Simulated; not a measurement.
# BH₃S (triplet): from Hartree-Fock to the top rungs at distance B1–H4 along a hydrogen transfer = 1.110 Å, cc-pVDZ

Aim: climb from Hartree-Fock through coupled cluster and multireference methods for BH₃S (triplet) at one geometry and basis, and see what each rung misses.

Program: an electronic-structure code, Gaussian basis. Level of theory: cc-pVDZ, core rule «outside noble gas», up to 6 orbitals frozen. These are calculated values, not measurements.

To be run: UHF; CCSD(T) on ROHF; CCSD(T) on UHF; BCCD(T) on ROHF; CISD; CCSDT(Q) on ROHF; CCSDT(Q) on UHF; CASSCF and MRCISD+Q, 4 electrons in 4 orbitals; CASSCF and NEVPT2, 4 electrons in 4 orbitals.

11 further runs of the same task are left out: 5 for a known fault of the program, 2 for a mislabelled method, 4 that didn't finish.

## Step 1: The system

The geometry derives from fragments relaxed apart (PBE0/def2-TZVP) and kept rigid, so it is no stationary point. A hydrogen atom is moved between rigid fragments.

5 atoms, charge 0, spin multiplicity 3.

Atoms are counted from 1 here; the program's logs count them from 0.

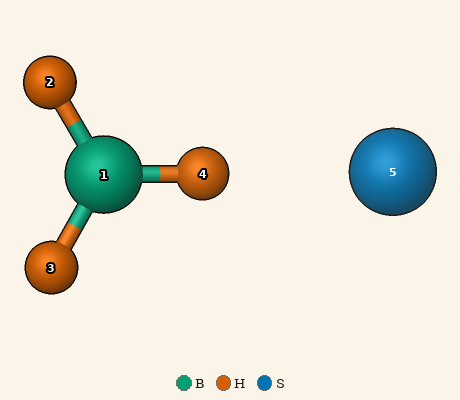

The geometry (boron teal, hydrogen orange, sulfur blue); atoms are numbered from 1 in the order of the file.

In the tables R marks a restricted open-shell determinant and U an unrestricted one; 'pair' is the active space of 4 electrons in 4 orbitals; energies count from the table's Hartree-Fock row.

## Step 2: UHF

The input, in.yaml:

```yaml
crystal:
  periodic: [false, false, false]
  atoms:
    - {symbol: B, position_ang: [-2.268574, 0.000000, 0.000000]}
    - {symbol: H, position_ang: [-2.865307, 1.033571, 0.000000]}
    - {symbol: H, position_ang: [-2.865307, -1.033571, 0.000000]}
    - {symbol: H, position_ang: [-1.158574, 0.000000, 0.000000]}
    - {symbol: S, position_ang: [0.981426, 0.000000, 0.000000]}
basis:
  gaussian: {orbitals: cc-pVDZ}
magnetization: {spin_polarized: true, initial_magnetization: 2}
hamiltonian: {xc: hf}
output: {orbitals: {seedname: orbitals}}
```

On the command line:

```
$ dft run in.yaml --threads 1 --pin off --events-out ev --progress --plain --max-ram 2393MiB
```

What it wrote:

```text
Functional definition: HF
  name "HF"
  cite "Fock, Z. Phys. 61, 126 (1930) doi:10.1007/BF01340294"
  parent pbe
  exchange = exact_x
  correlation = 0
451 factors; integrals over basis functions are off by at most 1.3e-3 eV
mean field evaluation 1: about -11532.9677 eV, gradient 9.1e0 eV
mean field evaluation 2: about -11532.9937 eV, gradient 9.1e0 eV
mean field evaluation 4: about -11534.1019 eV, gradient 7.5e-1 eV
mean field evaluation 8: about -11534.1157 eV, gradient 3.6e-4 eV
mean field evaluation 16: about -11533.4570 eV, gradient 7.7e0 eV
mean field evaluation 32: about -11534.0944 eV, gradient 3.6e-1 eV
mean field evaluation 64: about -11533.6997 eV, gradient 8.0e-1 eV
mean field evaluation 96: about -11534.0953 eV, gradient 5.5e-1 eV
mean field evaluation 128: about -11534.1157 eV, gradient 1.2e-4 eV
mean field -11534.11573742 eV, -423.8709352458 hartree, gradient 3.5e-6 eV, S^2 2.008195; 4 other end points of the search recorded, 0 dependent functions left out
reference -11534.11573742 eV, -423.8709352458 hartree; 13, 11 occupied and 34, 36 virtual orbitals, 451 factors
Total energy: -11534.11573742 eV, -423.8709352458 hartree
```

Run time: 0.93 s. Hardware: 1 thread of Arm Neoverse V1, shared host.

From the report: ⟨S²⟩ of the determinant 2.008 (pure triplet: 2.00).

## Step 3: CCSD(T) on ROHF

Changes to in.yaml since step 2:

```diff
@@ -10,4 +10,4 @@
   gaussian: {orbitals: cc-pVDZ}
-magnetization: {spin_polarized: true, initial_magnetization: 2}
-hamiltonian: {xc: hf}
-output: {orbitals: {seedname: orbitals}}
+magnetization: {spin_polarized: false, initial_magnetization: 2}
+correlation: {method: ccsd_t, electrons: outside_noble_gas}
+output: {forces: true}
```

The command is unchanged.

What it wrote:

```text
Functional definition: HF
  name "HF"
  cite "Fock, Z. Phys. 61, 126 (1930) doi:10.1007/BF01340294"
  parent pbe
  exchange = exact_x
  correlation = 0
451 factors; integrals over basis functions are off by at most 1.3e-3 eV
mean field evaluation 1: about -11532.7607 eV, gradient 1.1e1 eV
mean field evaluation 2: about -11532.7850 eV, gradient 1.1e1 eV
mean field evaluation 4: about -11533.9918 eV, gradient 8.5e-1 eV
mean field evaluation 8: about -11533.9986 eV, gradient 1.9e-1 eV
mean field evaluation 16: about -11533.9938 eV, gradient 9.0e-1 eV
mean field evaluation 32: about -11533.9281 eV, gradient 3.2e0 eV
mean field evaluation 64: about -11533.9989 eV, gradient 6.3e-2 eV
mean field evaluation 96: about -11533.9989 eV, gradient 5.8e-3 eV
mean field evaluation 128: about -11533.9796 eV, gradient 3.7e-2 eV
mean field evaluation 160: about -11533.9794 eV, gradient 2.2e-1 eV
mean field evaluation 192: about -11533.9739 eV, gradient 7.8e-1 eV
mean field evaluation 224: about -11533.5950 eV, gradient 1.3e-2 eV
mean field evaluation 256: about -11533.9440 eV, gradient 2.4e-1 eV
mean field -11533.99894338 eV, -423.8666431441 hartree, gradient 5.9e-6 eV, S^2 2.000000; 14 other end points of the search recorded, 0 dependent functions left out
mean field evaluation 288: about -11534.1152 eV, gradient 2.1e-1 eV
mean field evaluation 320: about -11534.1073 eV, gradient 1.8e-1 eV
mean field evaluation 352: about -11534.0466 eV, gradient 1.9e0 eV
determinant -11533.99894338 eV, -423.8666431441 hartree, with singles and doubles -11540.16289940 eV, -424.0931643496 hartree
determinant -11533.97960043 eV, -423.8659323035 hartree, with singles and doubles -11540.14427797 eV, -424.0924800246 hartree
determinant -11533.59495509 eV, -423.8517968481 hartree, with singles and doubles -11539.76309308 eV, -424.0784717383 hartree
determinant -11533.99894338 eV, -423.8666431441 hartree, with singles and doubles -11540.16283621 eV, -424.0931620273 hartree
determinant -11533.97960043 eV, -423.8659323035 hartree, with singles and doubles -11540.14420565 eV, -424.0924773671 hartree
determinant -11533.59495509 eV, -423.8517968481 hartree, with singles and doubles -11539.76304729 eV, -424.0784700557 hartree
6 core orbitals not correlated: weight in the atoms' cores, before any rotation towards them, 1.000 or more for the frozen orbitals, at most 0.000 for the correlated occupied ones
reference -11533.99894338 eV, -423.8666431441 hartree; 7, 5 occupied and 34, 36 virtual orbitals, 451 factors
second order -4.96058050 eV of doubles, -0.07778420 eV of singles
cycle   1  -6.16390022 eV  change   -7.4e-6 eV  update   3.3e-6
cycle   2  -6.16390474 eV  change   -4.5e-6 eV  update   2.1e-6
cycle   3  -6.16390422 eV  change    5.2e-7 eV  update   6.8e-7
cycle   4  -6.16390326 eV  change    9.6e-7 eV  update   2.8e-7
cycle   5  -6.16390319 eV  change    7.3e-8 eV  update   1.1e-7
cycle   6  -6.16390326 eV  change   -7.2e-8 eV  update   5.8e-8
cycle   7  -6.16390327 eV  change   -3.5e-9 eV  update   2.6e-8
cycle   8  -6.16390327 eV  change   2.1e-11 eV  update   1.5e-8
cycle   9  -6.16390327 eV  change   -1.8e-9 eV  update   1.2e-8
cycle  10  -6.16390327 eV  change   -5.0e-9 eV  update   8.8e-9
perturbative correction -0.08599063 eV, -0.0031600973 hartree
the calculation of the forces begins
the multipliers restart with 30 DIIS vectors
mean field evaluation 384: about -11533.9633 eV, gradient 2.4e-1 eV
Total energy: -11540.24883728 eV, -424.0963225086 hartree
Atom 0 at    -2.268574     0.000000     0.000000 Å, force    -2.843167    -0.000000    -0.000000 eV/Å
Atom 1 at    -2.865307     1.033571     0.000000 Å, force    -0.195460     0.325874    -0.000000 eV/Å
Atom 2 at    -2.865307    -1.033571     0.000000 Å, force    -0.195460    -0.325874    -0.000000 eV/Å
Atom 3 at    -1.158574     0.000000     0.000000 Å, force     2.550931    -0.000000     0.000000 eV/Å
Atom 4 at     0.981426     0.000000     0.000000 Å, force     0.683156     0.000000     0.000000 eV/Å
Dipole moment:    -0.064042    -0.000000     0.000000 e Å
```

Run time: 28 s. Hardware: 1 thread of Arm Neoverse V1, shared host.

From the report: correlation -6.2499 eV; T1 0.012; largest double amplitude 0.04.

## Step 4: CCSD(T) on UHF

Changes to in.yaml since step 3:

```diff
@@ -10,3 +10,3 @@
   gaussian: {orbitals: cc-pVDZ}
-magnetization: {spin_polarized: false, initial_magnetization: 2}
+magnetization: {spin_polarized: true, initial_magnetization: 2}
 correlation: {method: ccsd_t, electrons: outside_noble_gas}
```

Same command.

What it wrote:

```text
Functional definition: HF
  name "HF"
  cite "Fock, Z. Phys. 61, 126 (1930) doi:10.1007/BF01340294"
  parent pbe
  exchange = exact_x
  correlation = 0
451 factors; integrals over basis functions are off by at most 1.3e-3 eV
mean field evaluation 1: about -11532.9677 eV, gradient 9.1e0 eV
mean field evaluation 2: about -11532.9937 eV, gradient 9.1e0 eV
mean field evaluation 4: about -11534.1019 eV, gradient 7.5e-1 eV
mean field evaluation 8: about -11534.1157 eV, gradient 3.6e-4 eV
mean field evaluation 16: about -11534.0670 eV, gradient 7.4e-1 eV
mean field evaluation 32: about -11533.4570 eV, gradient 7.7e0 eV
mean field evaluation 64: about -11534.1037 eV, gradient 2.4e-1 eV
mean field evaluation 96: about -11534.0959 eV, gradient 9.9e-2 eV
mean field evaluation 128: about -11534.1156 eV, gradient 7.9e-3 eV
mean field evaluation 160: about -11534.0960 eV, gradient 1.1e-6 eV
mean field evaluation 192: about -11532.9955 eV, gradient 9.1e0 eV
mean field evaluation 224: about -11534.1141 eV, gradient 3.0e-1 eV
mean field evaluation 256: about -11528.7890 eV, gradient 1.4e-3 eV
mean field evaluation 288: about -11534.0592 eV, gradient 2.0e-1 eV
mean field -11534.11573742 eV, -423.8709352458 hartree, gradient 2.2e-6 eV, S^2 2.008195; 14 other end points of the search recorded, 0 dependent functions left out
determinant -11534.11573742 eV, -423.8709352458 hartree, with singles and doubles -11540.16579343 eV, -424.0932707031 hartree
determinant -11534.09603439 eV, -423.8702111726 hartree, with singles and doubles -11540.14717639 eV, -424.0925865398 hartree
determinant -11533.70803328 eV, -423.8559523951 hartree, with singles and doubles -11539.76622359 eV, -424.0785867825 hartree
determinant -11534.11573742 eV, -423.8709352458 hartree, with singles and doubles -11540.16570923 eV, -424.0932676090 hartree
determinant -11534.09603439 eV, -423.8702111726 hartree, with singles and doubles -11540.14708855 eV, -424.0925833118 hartree
determinant -11533.70803328 eV, -423.8559523951 hartree, with singles and doubles -11539.76616988 eV, -424.0785848087 hartree
6 core orbitals not correlated: weight in the atoms' cores, before any rotation towards them, 1.000 or more for the frozen orbitals, at most 0.000 for the correlated occupied ones
reference -11534.11573742 eV, -423.8709352458 hartree; 7, 5 occupied and 34, 36 virtual orbitals, 451 factors
second order -4.89972798 eV of doubles, -0.00000000 eV of singles
cycle   1  -6.04997849 eV  change   -6.7e-6 eV  update   3.3e-6
cycle   2  -6.04998308 eV  change   -4.6e-6 eV  update   2.1e-6
cycle   3  -6.04998219 eV  change    8.9e-7 eV  update   6.0e-7
cycle   4  -6.04998121 eV  change    9.9e-7 eV  update   2.5e-7
cycle   5  -6.04998120 eV  change    6.5e-9 eV  update   1.0e-7
cycle   6  -6.04998129 eV  change   -8.9e-8 eV  update   5.5e-8
cycle   7  -6.04998128 eV  change    1.0e-8 eV  update   2.4e-8
cycle   8  -6.04998129 eV  change   -8.9e-9 eV  update   1.5e-8
cycle   9  -6.04998128 eV  change    1.3e-9 eV  update   1.1e-8
cycle  10  -6.04998129 eV  change   -4.4e-9 eV  update   8.2e-9
perturbative correction -0.08385278 eV, -0.0030815328 hartree
the calculation of the forces begins
the multipliers restart with 30 DIIS vectors
Total energy: -11540.24957149 eV, -424.0963494901 hartree
Atom 0 at    -2.268574     0.000000     0.000000 Å, force    -2.842860    -0.000000     0.000000 eV/Å
Atom 1 at    -2.865307     1.033571     0.000000 Å, force    -0.195502     0.325867    -0.000000 eV/Å
Atom 2 at    -2.865307    -1.033571     0.000000 Å, force    -0.195502    -0.325867     0.000000 eV/Å
Atom 3 at    -1.158574     0.000000     0.000000 Å, force     2.550352    -0.000000    -0.000000 eV/Å
Atom 4 at     0.981426     0.000000     0.000000 Å, force     0.683512     0.000000     0.000000 eV/Å
Dipole moment:    -0.063977     0.000000     0.000000 e Å
```

It took 32 s on 1 thread of Arm Neoverse V1, shared host.

From the report: ⟨S²⟩ of the determinant 2.008 (pure triplet: 2.00); correlation -6.1338 eV; T1 0.008; largest double amplitude 0.04.

## Step 5: BCCD(T) on ROHF

Changes to in.yaml since step 4:

```diff
@@ -10,4 +10,3 @@
   gaussian: {orbitals: cc-pVDZ}
-magnetization: {spin_polarized: true, initial_magnetization: 2}
-correlation: {method: ccsd_t, electrons: outside_noble_gas}
-output: {forces: true}
+magnetization: {spin_polarized: false, initial_magnetization: 2}
+correlation: {method: bccd_t, electrons: outside_noble_gas}
```

The command is unchanged.

What it wrote:

```text
Functional definition: HF
  name "HF"
  cite "Fock, Z. Phys. 61, 126 (1930) doi:10.1007/BF01340294"
  parent pbe
  exchange = exact_x
  correlation = 0
451 factors; integrals over basis functions are off by at most 1.3e-3 eV
mean field evaluation 1: about -11532.7607 eV, gradient 1.1e1 eV
mean field evaluation 2: about -11532.7850 eV, gradient 1.1e1 eV
mean field evaluation 4: about -11533.9918 eV, gradient 8.5e-1 eV
mean field evaluation 8: about -11533.9986 eV, gradient 1.9e-1 eV
mean field evaluation 16: about -11533.9938 eV, gradient 9.0e-1 eV
mean field evaluation 32: about -11533.9281 eV, gradient 3.2e0 eV
mean field evaluation 64: about -11533.9989 eV, gradient 6.3e-2 eV
mean field evaluation 96: about -11533.9989 eV, gradient 5.8e-3 eV
mean field evaluation 128: about -11533.9796 eV, gradient 3.7e-2 eV
mean field evaluation 160: about -11533.9794 eV, gradient 2.2e-1 eV
mean field evaluation 192: about -11533.9739 eV, gradient 7.8e-1 eV
mean field evaluation 224: about -11533.5950 eV, gradient 1.3e-2 eV
mean field evaluation 256: about -11533.9440 eV, gradient 2.4e-1 eV
mean field -11533.99894338 eV, -423.8666431441 hartree, gradient 5.9e-6 eV, S^2 2.000000; 14 other end points of the search recorded, 0 dependent functions left out
mean field evaluation 288: about -11534.1152 eV, gradient 2.1e-1 eV
mean field evaluation 320: about -11534.1073 eV, gradient 1.8e-1 eV
mean field evaluation 352: about -11534.0466 eV, gradient 1.9e0 eV
determinant -11533.99894338 eV, -423.8666431441 hartree, with singles and doubles -11540.16289940 eV, -424.0931643496 hartree
determinant -11533.97960043 eV, -423.8659323035 hartree, with singles and doubles -11540.14427797 eV, -424.0924800246 hartree
determinant -11533.59495509 eV, -423.8517968481 hartree, with singles and doubles -11539.76309308 eV, -424.0784717383 hartree
determinant -11533.99894338 eV, -423.8666431441 hartree, with singles and doubles -11540.16283621 eV, -424.0931620273 hartree
determinant -11533.97960043 eV, -423.8659323035 hartree, with singles and doubles -11540.14420565 eV, -424.0924773671 hartree
determinant -11533.59495509 eV, -423.8517968481 hartree, with singles and doubles -11539.76304729 eV, -424.0784700557 hartree
6 core orbitals not correlated: weight in the atoms' cores, before any rotation towards them, 1.000 or more for the frozen orbitals, at most 0.000 for the correlated occupied ones
reference -11533.99894338 eV, -423.8666431441 hartree; 7, 5 occupied and 34, 36 virtual orbitals, 451 factors
second order -4.96058050 eV of doubles, -0.07778420 eV of singles
cycle   1  -6.16466850 eV  change   -7.8e-4 eV  update   1.6e-3
cycle   2  -6.16376882 eV  change    9.0e-4 eV  update   4.8e-4
cycle   3  -6.16345597 eV  change    3.1e-4 eV  update   2.2e-4
cycle   4  -6.16348529 eV  change   -2.9e-5 eV  update   6.4e-5
cycle   5  -6.16350428 eV  change   -1.9e-5 eV  update   2.9e-5
cycle   6  -6.16350331 eV  change    9.7e-7 eV  update   1.0e-5
perturbative correction -0.08659081 eV, -0.0031821536 hartree
Total energy: -11540.24903750 eV, -424.0963298665 hartree
```

It took 7 s on 1 thread of Arm Neoverse V1, shared host.

From the report: correlation -6.2501 eV; largest double amplitude 0.04.

## Step 6: CISD

Changes to in.yaml since step 5:

```diff
@@ -11,2 +11,2 @@
 magnetization: {spin_polarized: false, initial_magnetization: 2}
-correlation: {method: bccd_t, electrons: outside_noble_gas}
+correlation: {active_space: {ras: {orbitals: [5, 2, 34], electrons: 12, max_holes: 2, max_particles: 2}, fixed_orbitals: true}}
```

The command is unchanged.

What it wrote:

```text
Functional definition: HF
  name "HF"
  cite "Fock, Z. Phys. 61, 126 (1930) doi:10.1007/BF01340294"
  parent pbe
  exchange = exact_x
  correlation = 0
451 factors; integrals over basis functions are off by at most 1.3e-3 eV
mean field evaluation 1: about -11532.7607 eV, gradient 1.1e1 eV
mean field evaluation 2: about -11532.7850 eV, gradient 1.1e1 eV
mean field evaluation 4: about -11533.9918 eV, gradient 8.5e-1 eV
mean field evaluation 8: about -11533.9986 eV, gradient 1.9e-1 eV
mean field evaluation 16: about -11533.9796 eV, gradient 4.3e-2 eV
mean field evaluation 32: about -11533.9812 eV, gradient 1.9e-1 eV
mean field evaluation 64: about -11533.9359 eV, gradient 2.4e0 eV
mean field evaluation 96: about -11533.9989 eV, gradient 9.6e-2 eV
mean field evaluation 128: about -11533.9632 eV, gradient 1.3e0 eV
mean field -11533.99894338 eV, -423.8666431441 hartree, gradient 5.9e-6 eV, S^2 2.000000; 13 other end points of the search recorded, 0 dependent functions left out
reference -11533.99894338 eV, -423.8666431441 hartree; 13, 11 occupied and 34, 36 virtual orbitals, 451 factors
state -11539.71896430 eV, -424.0768500355 hartree
Total energy: -11539.71896430 eV, -424.0768500355 hartree
```

Wall time 7 s (1 thread of Arm Neoverse V1, shared host).

From the report: 67,480 determinants.

## Step 7: CCSDT(Q) on ROHF

Changes to in.yaml since step 6:

```diff
@@ -11,2 +11,2 @@
 magnetization: {spin_polarized: false, initial_magnetization: 2}
-correlation: {active_space: {ras: {orbitals: [5, 2, 34], electrons: 12, max_holes: 2, max_particles: 2}, fixed_orbitals: true}}
+correlation: {method: ccsdt_q, electrons: outside_noble_gas}
```

Launched as before.

What it wrote:

```text
Functional definition: HF
  name "HF"
  cite "Fock, Z. Phys. 61, 126 (1930) doi:10.1007/BF01340294"
  parent pbe
  exchange = exact_x
  correlation = 0
870 factors; integrals over basis functions are off by at most 2.2e-7 eV
mean field evaluation 1: about -11532.7612 eV, gradient 1.1e1 eV
mean field evaluation 2: about -11532.7851 eV, gradient 1.1e1 eV
mean field evaluation 4: about -11533.9919 eV, gradient 8.5e-1 eV
mean field evaluation 8: about -11533.9986 eV, gradient 1.9e-1 eV
mean field evaluation 16: about -11533.9938 eV, gradient 9.0e-1 eV
mean field evaluation 32: about -11533.9282 eV, gradient 3.2e0 eV
mean field evaluation 64: about -11533.9989 eV, gradient 6.3e-2 eV
mean field evaluation 96: about -11533.9842 eV, gradient 1.2e0 eV
mean field evaluation 128: about -11533.9796 eV, gradient 1.7e-6 eV
mean field evaluation 160: about -11533.9796 eV, gradient 4.9e-3 eV
mean field evaluation 192: about -11533.9796 eV, gradient 4.2e-2 eV
mean field evaluation 224: about -11533.5950 eV, gradient 4.6e-4 eV
mean field evaluation 256: about -11533.5950 eV, gradient 9.3e-7 eV
mean field -11533.99896883 eV, -423.8666440790 hartree, gradient 6.0e-6 eV, S^2 2.000000; 14 other end points of the search recorded, 0 dependent functions left out
mean field evaluation 288: about -11533.7415 eV, gradient 4.7e0 eV
mean field evaluation 320: about -11534.1128 eV, gradient 1.1e-1 eV
mean field evaluation 352: about -11534.0959 eV, gradient 9.9e-2 eV
determinant -11533.99896883 eV, -423.8666440790 hartree, with singles and doubles -11540.16291995 eV, -424.0931651049 hartree
determinant -11533.97962448 eV, -423.8659331876 hartree, with singles and doubles -11540.14429728 eV, -424.0924807341 hartree
determinant -11533.59497526 eV, -423.8517975892 hartree, with singles and doubles -11539.76310866 eV, -424.0784723108 hartree
determinant -11533.99896883 eV, -423.8666440790 hartree, with singles and doubles -11540.16285686 eV, -424.0931627863 hartree
determinant -11533.97962448 eV, -423.8659331876 hartree, with singles and doubles -11540.14422493 eV, -424.0924780753 hartree
determinant -11533.59497526 eV, -423.8517975892 hartree, with singles and doubles -11539.76306297 eV, -424.0784706317 hartree
6 core orbitals not correlated: weight in the atoms' cores, before any rotation towards them, 1.000 or more for the frozen orbitals, at most 0.000 for the correlated occupied ones
reference -11533.99896883 eV, -423.8666440790 hartree; 7, 5 occupied and 34, 36 virtual orbitals, 870 factors
second order -4.96059957 eV of doubles, -0.07778456 eV of singles
cycle   1  -5.90436068 eV  change   -8.6e-1 eV  update   6.2e-2
cycle   2  -6.24299498 eV  change   -3.4e-1 eV  update   2.2e-2
cycle   3  -6.26525031 eV  change   -2.2e-2 eV  update   6.7e-3
cycle   4  -6.26902850 eV  change   -3.8e-3 eV  update   3.3e-3
cycle   5  -6.26870608 eV  change    3.2e-4 eV  update   1.9e-3
cycle   6  -6.26823547 eV  change    4.7e-4 eV  update   1.1e-3
cycle   7  -6.26836231 eV  change   -1.3e-4 eV  update   5.7e-4
cycle   8  -6.26868694 eV  change   -3.2e-4 eV  update   3.1e-4
cycle   9  -6.26867399 eV  change    1.3e-5 eV  update   1.5e-4
cycle  10  -6.26858341 eV  change    9.1e-5 eV  update   6.9e-5
cycle  11  -6.26857929 eV  change    4.1e-6 eV  update   3.3e-5
cycle  12  -6.26860649 eV  change   -2.7e-5 eV  update   1.7e-5
cycle  13  -6.26862067 eV  change   -1.4e-5 eV  update   1.0e-5
cycle  14  -6.26862716 eV  change   -6.5e-6 eV  update   6.0e-6
cycle  15  -6.26862525 eV  change    1.9e-6 eV  update   3.4e-6
cycle  16  -6.26862381 eV  change    1.4e-6 eV  update   2.3e-6
cycle  17  -6.26862308 eV  change    7.3e-7 eV  update   1.2e-6
perturbative correction -0.00452974 eV, -0.0001664648 hartree
Total energy: -11540.27212164 eV, -424.0971781930 hartree
```

It took 58 s on 1 thread of Arm Neoverse V1, shared host; peak memory 0.72 GiB.

From the report: correlation -6.2732 eV; T1 0.012; largest double amplitude 0.04.

(Continued in part 2 of 2.)
